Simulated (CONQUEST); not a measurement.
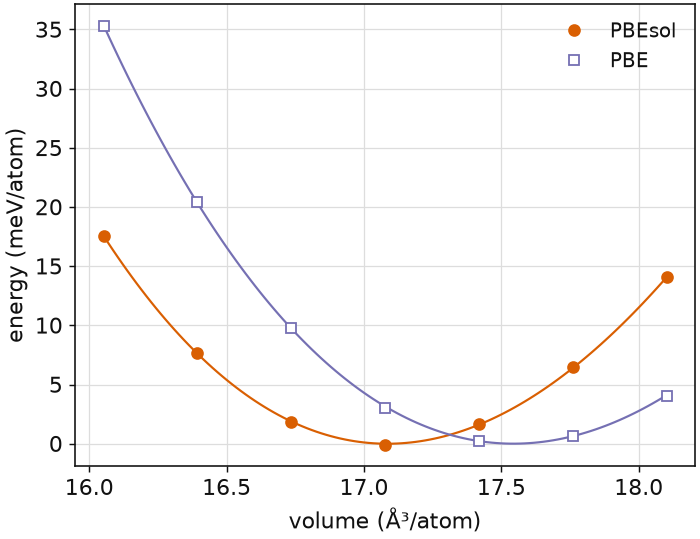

The picture above shows the energy against volume, with one curve for each functional, for ScAl₃ (space group Pm-3m).

Method: DFT in numerical atomic orbitals with pseudopotentials, no spin polarisation; energies at scaled volumes of the given cell, shape and fractions fixed, counted from the fit's minimum, third-order Birch-Murnaghan fit (CONQUEST 1.3). All runs: no spin polarisation.

- occupations: Fermi–Dirac
- smearing width: 0.05 eV

Settings that differ: PBEsol: k mesh 5×5×5, potentials PseudoDojo-NC-PBEsol; PBE: k mesh 7×7×7, potentials PseudoDojo-NC-PBE.

**Order the curves by fitted equilibrium volume, smallest first.**

PBEsol 17.085, PBE 17.544 Å³/atom.

**Order the curves by fitted bulk modulus, smallest first.**

PBE 77.8, PBEsol 81.7 GPa.

Wall-clock times: PBE equation of state, 13 min on one thread of Intel Xeon at 2.6 GHz (Ice Lake); PBEsol equation of state, 21 min on one thread of AMD EPYC (Zen 3). This isn't a like-for-like benchmark. The hosts were shared with other jobs.
